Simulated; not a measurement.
# AlN (F-43m): Be_Al, q = 0, part 2 of 2

How does the lattice of AlN (F-43m) respond to Be_Al at charge 0, and which states lie at the filling edge? The model is a cell of 54 host atoms with 1 Al taken out and 1 Be put in.

Plane-wave PAW DFT, r2SCAN; relaxation and single points of a defect supercell.

So far: Starting point; Relaxing the atoms, r2SCAN.

### 2. Relaxing the atoms, r2SCAN (continued)

Level of this step: plane-wave PAW DFT, r2SCAN; relaxation of all atoms of a defect supercell; PAW set soft_1.

Step by step:

```csv
step,energy less that of the first step (eV),largest force component (eV/Å)
1,0.0000,1.8216
2,-1.2419,1.0787
3,-1.7054,0.4652
4,-1.9168,0.5089
5,-1.9691,0.3963
6,-1.9798,0.2840
7,-2.0033,0.0284
8,-2.0033,0.0280
9,-2.0034,0.0275
10,-2.0034,0.0149
11,-2.0034,0.0149
```

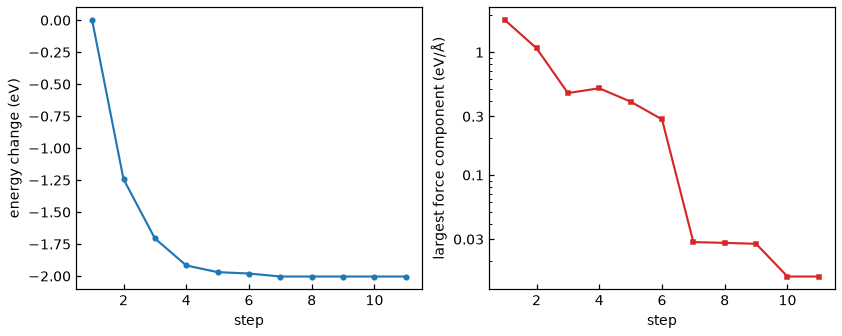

Energy and largest force along the relaxation.

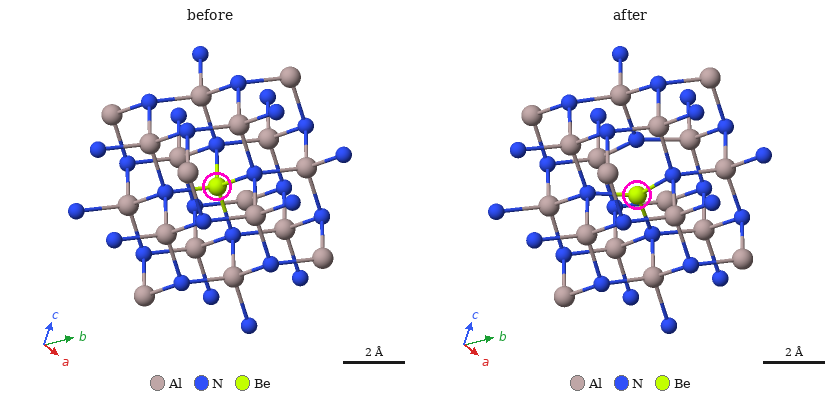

Before and after: the atoms that start within 5 Å of the centre. Be35, which moves most, is ringed if it is among them.

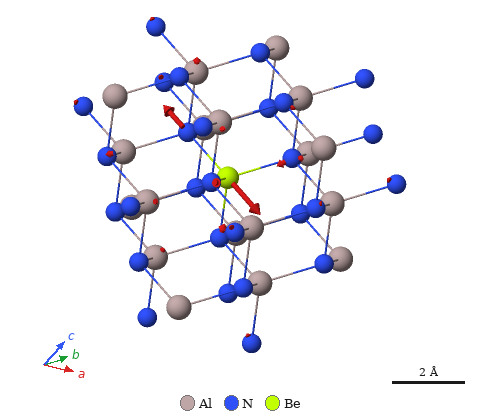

Displacements in the relaxation from the typed sites near the centre, exaggerated, the mean shift taken out; the longest in the cell stands for 0.37 Å.

The atoms that moved most (Å, from the sites as typed, ahead of the random displacement, the mean shift of all atoms taken out):

```csv
atom,dx,dy,dz,length
Be35,-0.211,0.211,0.211,0.366
N18,0.150,-0.153,-0.152,0.263
N36,-0.056,-0.037,-0.037,0.077
N34,0.040,0.054,-0.034,0.076
N30,0.040,-0.034,0.055,0.076
Al17,-0.028,-0.040,-0.040,0.063
Al5,0.031,-0.034,0.032,0.056
Al13,0.030,0.032,-0.034,0.056
```

The largest force component ends at 0.0149 eV/Å, within the tolerance of 0.02 eV/Å. The energy fell by 2.00 eV, counted from the randomly displaced start.

Neighbours of Be35 at the end:

```csv
atom,distance (Å)
N36,1.727
N34,1.728
N30,1.728
N18,2.520
Al53,2.775
Al47,2.780
Al51,2.780
Al31,3.074
Al23,3.074
Al25,3.079
Al29,3.079
Al21,3.080
Al33,3.080
```

### 3. Single point

The relaxed structure is kept and the sampling changed to a 2×2×2 shifted mesh. This run also reports how far each state near the gap is spread, and the spin density at the nuclei.

The sampling is now a 2×2×2 shifted mesh.

Contents of q0_M1.point/input.yaml:

```yaml
crystal:
  checkpoint: "../q0_M1.relax.run"
  host: checkpoint
basis:
  ecutwfc: 500
  xc_grid: 2
hamiltonian:
  xc: r2scan
  pseudopotentials: { kind: paw, paw: { folder: soft_1 } }
kpoints:
  mp_grid: { grid: [2, 2, 2], shift: [0.5, 0.5, 0.5] }
magnetization:
  spin_polarized: true
  initial_magnetization: 1
  spin_locking: { lock_magnetization: hard }
scf:
  occupations: { method: fermi_dirac, width: 0.01 }
  max_iter: 80
output:
  forces: true
  eigenvalues: true
  charged_corrections:
    epsilon: 4.64
    static_epsilon: 8.51
    defect_position: [0.333333, 0.666667, 0.666667]
  eigenstates: { localisation: true }
  populations: true
  efg: {}
checkpoint:
  read: "../q0_M1.relax.run"
  write: "../q0_M1.point.run"
  compress: false
  write_wavefunctions: false
  write_every: 100000
```

On the command line:

```console
$ dft run input.yaml --threads 4 --pin off --max-ram 7536MiB --backend cpu --events-out ev --progress --plain --runs-dir out
```

Numbers of over 12 decimals in the logs are rounded to 6 here.

Log:

```text
[...]
crystal.checkpoint: the structure is that of <dir>, a `relax` run, at its step 11: its result, under r2scan at a charge of 0 e; 54 atoms read, 0 with a starting moment; crystal.structure_sha256 for this input is
[...]
Crystal: 54 atoms, lattice volume = 563.102 Å³
Basis set: ecut = 500 eV, 14331 PW (Γ), exchange–correlation on 144×144×144 points (8 copies of the dense FFT grid, shifted against one another)
Bands: 162, of which v1, the nominal top of the filled ones, is band 108 counted from 1 (107 counted from 0)
Symmetry: 1 space group operations
[...]
k-points: 4 of 8 (time reversal used)
[...]
Stability of the state it starts from, as read at its close in the collinear treatment: not read, because the mixer in use, unlike msr1, does not test its closes by its own steps (another_mixer); its run was given moments
Starting moments: Σ|m| = 1 μB on 54 of 54 sites; this step starts from the density that it was given
[...]
SCF iter   9: F=-24617.306145 eV  HF=-24617.306145 eV  |F-HF|=1.04e-8  |Δ(HF+E_count)|=   1.84e-7  Δρ=1.78e-6 (↑1.78e-6 ↓1.77e-6)  dr2=4.68e-8  dr2_τ=8.38e-10  dr2_m=8.29e-10  M=1.000 μB ∫|m|=1.148 μB  ethr=4.65e-11  ⟨swp⟩=12.6  Hψ=8122  notcnv=0
SCF 1 converged in 9 iterations: F = -24617.306145 eV  dr2 = 4.68e-8
[...]
this state was not tested for a lower state beside it, because the mixer in use, unlike msr1, does not test its closes by its own steps (another_mixer; see scf.mixing.algorithm and scf.lower_state_search)
SCF converged after 9 iterations
Magnetization: 1.0000 μB (108.0000 up, 107.0000 down)
Absolute magnetization: 1.1506 μB (∫|ρ↑−ρ↓|, with the PAW one-centre terms)
[...]
Per-site moments (μB) at R_I (Å): [(2.130603047705369e-5, 0.779042), (0.000770739, 0.779566), (1.7627193679918677e-5, 0.779201), [... 51 left out ...]
Free energy (F): -24617.306145 eV
[...]
Internal energy: -24617.306145 eV  (E = F + TS)
E sigma→0 (E₀):  -24617.306145 eV
Fermi energy:    7.044577 (↑ 8.724191, ↓ 7.044205) eV
[...]
--- Forces (eV/Å), atoms counted from 1 ---
  atom   1  Al     0.04786821     0.03323199     0.03444106
  atom   2  N     -0.03817721    -0.04222178    -0.03924401
  [... 15 atoms left out ...]
  atom  18  N     -0.03003846     0.02681659     0.02586033
  [... 2 atoms left out ...]
  atom  21  Al    -0.00376650     0.05202973     0.01753427
  [... 1 atom left out ...]
  atom  23  Al     0.04880683     0.02109074     0.05615420
  [... 1 atom left out ...]
  atom  25  Al     0.00014917     0.03073818     0.04702677
  [... 4 atoms left out ...]
  atom  30  N     -0.02833997    -0.09112642     0.00663539
  atom  31  Al     0.05807833     0.06471575     0.01891969
  [... 2 atoms left out ...]
  atom  34  N     -0.03795434     0.01464451    -0.08630809
  atom  35  Be    -0.04855403     0.01518155     0.01983843
  atom  36  N      0.02232443    -0.06069824    -0.05185437
  [... 16 atoms left out ...]
  atom  53  Al    -0.04138322     0.02937324     0.03172786
  [... 1 atom left out ...]
  max |Σ_I F_I| component: 7.33e-3 eV/Å
--- PAW observables at the nuclei: V_zz in 10²¹ V/m², potentials from the cell's mean, atoms counted from 1 ---
  [... 34 lines on atoms farther from the defect left out ...]
  atom  18  N  V_zz =   +10.284975   η = 0.0009   by run symmetry: allowed
            electrostatic potential = -515.393550 V   contact ρ = 1413.746050 e/Å³   contact ρ_s (e/Å³): all electrons +0.699892, valence +1.494937
  [... 4 lines on atoms farther from the defect left out ...]
  atom  21  Al V_zz =    +0.439574   η = 0.9775   by run symmetry: allowed
[...]
atom  23  Al V_zz =    +0.567645   η = 0.5226   by run symmetry: allowed
[...]
atom  25  Al V_zz =    +0.446705   η = 0.9764   by run symmetry: allowed
[...]
atom  30  N  V_zz =    -0.848743   η = 0.4567   by run symmetry: allowed
[...]
atom  31  Al V_zz =    +0.581704   η = 0.5463   by run symmetry: allowed
[...]
atom  34  N  V_zz =    -0.852465   η = 0.4745   by run symmetry: allowed
[...]
atom  35  Be V_zz =    +1.222124   η = 0.0135   by run symmetry: allowed
[...]
atom  36  N  V_zz =    -0.832798   η = 0.4282   by run symmetry: allowed
[...]
atom  53  Al V_zz =    +0.295235   η = 0.6723   by run symmetry: allowed
[...]
--- Band table (eV; the first three rows and the last of 8) ---
[...]
[... further k-points left out ...]
--- Löwdin populations: 54 sites ---
  site symbol       q [e]    m [muB]
     0     Al      1.8868     0.0002
     1      N      6.0472     0.0010
  [... 15 atoms left out ...]
    17      N      5.7789     0.7939
  [... 2 atoms left out ...]
    20     Al      1.9025    -0.0018
  [... 1 atom left out ...]
    22     Al      1.9023    -0.0018
  [... 1 atom left out ...]
    24     Al      1.9026    -0.0018
  [... 4 atoms left out ...]
    29      N      6.1801     0.0384
    30     Al      1.9024    -0.0018
  [... 2 atoms left out ...]
    33      N      6.1798     0.0388
    34     Be      0.4281    -0.0057
    35      N      6.1818     0.0375
  [... 16 atoms left out ...]
    52     Al      1.9223     0.0011
  [... 1 atom left out ...]
  spilling = 0.008698 (of n_electrons = 215.000000)
```

The job ended after 1.8 min (4 threads of Arm Neoverse V1, shared host; peak memory 2.9 GiB).

Under r2SCAN at a 2×2×2 shifted mesh the largest force component on this structure is 0.11 eV/Å, so it isn't at rest in these settings.

From eigenstates.tsv, first k-point; energies on the run's zero. The participation number counts the atoms that a state is spread over, of 54; bands count from 0.

```csv
spin,band,energy (eV),occupation,participation,largest share on,share
down,101,6.184,1.00,30.9,N52,0.06
down,102,6.259,1.00,26.9,N30,0.07
down,103,6.314,1.00,21.8,N36,0.13
down,104,6.318,1.00,27.8,N34,0.06
down,105,6.447,1.00,29.3,N28,0.05
down,106,6.551,1.00,24.3,N36,0.09
down,107,7.869,0.00,2.8,N18,0.59
down,108,11.611,0.00,47.8,Be35,0.04
down,109,11.726,0.00,48.8,Al9,0.03
down,110,11.737,0.00,49.1,Al9,0.03
down,111,11.920,0.00,53.2,N38,0.02
up,102,6.192,1.00,26.9,N36,0.10
up,103,6.235,1.00,27.3,N30,0.07
up,104,6.295,1.00,28.1,N36,0.06
up,105,6.299,1.00,30.7,N34,0.06
up,106,6.498,1.00,34.3,N34,0.04
up,107,6.524,1.00,25.0,N36,0.09
up,108,11.603,0.00,47.7,Be35,0.05
up,109,11.723,0.00,48.8,Al9,0.03
up,110,11.735,0.00,49.2,Al9,0.03
up,111,11.891,0.00,53.4,N38,0.02
up,112,12.406,0.00,49.9,Be35,0.04
```

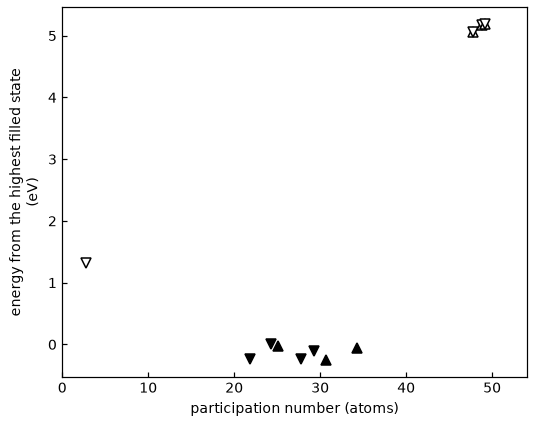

States next to the filling edge at the first k-point: energy against spread. Filled marks are occupied, open marks empty; triangles up and down are the spins.

Under r2SCAN at the first k-point of a 2×2×2 shifted mesh, the highest filled state is spin down, spread over 24 of 54 atoms, and the lowest empty one, 1.32 eV above it, is spin down, spread over 3 of 54 atoms.

Valence electrons by atom (Löwdin), nearest atoms first, with the excess over far atoms of the same element, which can also hold differences between inequivalent host sites (the log counts sites from 0):

```csv
atom,distance from the centre (Å),electrons,excess
Be35,0.36,0.428,-
N36,1.81,6.182,0.138
N30,1.82,6.180,0.137
N34,1.82,6.180,0.136
N18,2.16,5.779,-0.264
Al31,3.05,1.902,0.013
Al23,3.05,1.902,0.013
Al25,3.06,1.903,0.013
```

The largest moments in the atoms' spheres: N18 0.53, N50 0.04, N42 0.04, N54 0.04, N34 0.03, N30 0.03 μB.

Contact couplings A = (2/3) μ0 ge μB gN μN ρs / (2S h), for each element's most abundant magnetic isotope:

```csv
atom,isotope,distance from the centre (Å),contact spin density (e/Å³),A (MHz)
N18,14N,2.16,0.700,33.5
Al13,27Al,3.13,-0.168,-29.1
Al5,27Al,3.14,-0.168,-29.0
Al17,27Al,3.15,-0.163,-28.2
Al51,27Al,3.07,0.0280,4.8
Al53,27Al,3.06,0.0279,4.8
Al47,27Al,3.07,0.0279,4.8
N50,14N,4.74,0.0792,3.8
N42,14N,4.74,0.0791,3.8
N54,14N,4.73,0.0764,3.7
```

From the caveats of place-levels on the r2SCAN run of this state at a 2×2×2 shifted mesh, each cut to its opening words:

- charge 0 (1 μB): flagged: stability check not made

### 4. Outcome

```
charge                                                                 : 0
total moment                                                           : 1.00 μB, locked in the input
energy gained in the first finished relaxation of this state as set up : 2.00 eV, from the randomly displaced start
largest displacement from the ideal sites                              : 0.37 Å
neighbours of Be35                                                     : N 1.73, N 1.73, N 1.73, N 2.52, Al 2.78, Al 2.78, Al 2.78 Å
move of Be35 off its site                                              : 0.37 Å
highest filled state at the first k-point                              : spin down, spread over 24 of 54 atoms
lowest empty state at the first k-point                                : 1.32 eV above it, spin down, spread over 3 of 54 atoms
largest moment in an atom's sphere                                     : 0.53 μB on N18
largest contact hyperfine coupling                                     : 34 MHz (14N, N18)
```

At charge 0 the cell relaxes by 2.00 eV from its start (a figure that depends in part on that start) in its first finished relaxation; after the last one (r2SCAN) atoms stand up to 0.37 Å from the ideal sites; at the first k-point the highest filled state is spread over 24 of 54 atoms and the lowest empty one lies 1.32 eV above it. place-levels (r2SCAN) holds charge 0 at 1 μB, and puts (+1/0) at -0.02 eV (with band filling) and (0/−1) at 0.68 eV above the valence top, with a gap of 3.92 eV. The energy fell by 2.003 eV from the randomly displaced start; against the sites as typed, Be35 ends farthest off, by 0.37 Å, once the mean shift is taken out. What this leaves open: r2SCAN makes the gap too small and tends to spread out bound carriers; force components of up to 0.11 eV/Å remain in a run at the final settings.

[Logs are printed without paths, hosts, clocks, repeated set-up lines and the standing remarks that a program may print on its own settings, such as how far it seeks lower states.]

[Hosts, paths, dates, database ids (printed as entryN), source tags and the programs' standing remarks are cut or masked in the printed files.]

[A defect's name tells the site on which it was built; relaxed atoms can leave that site.]

[For some hosts the program warned that the k-mesh of the response run may be too coarse for force constants and the static dielectric constant; such warnings are not shown here.]
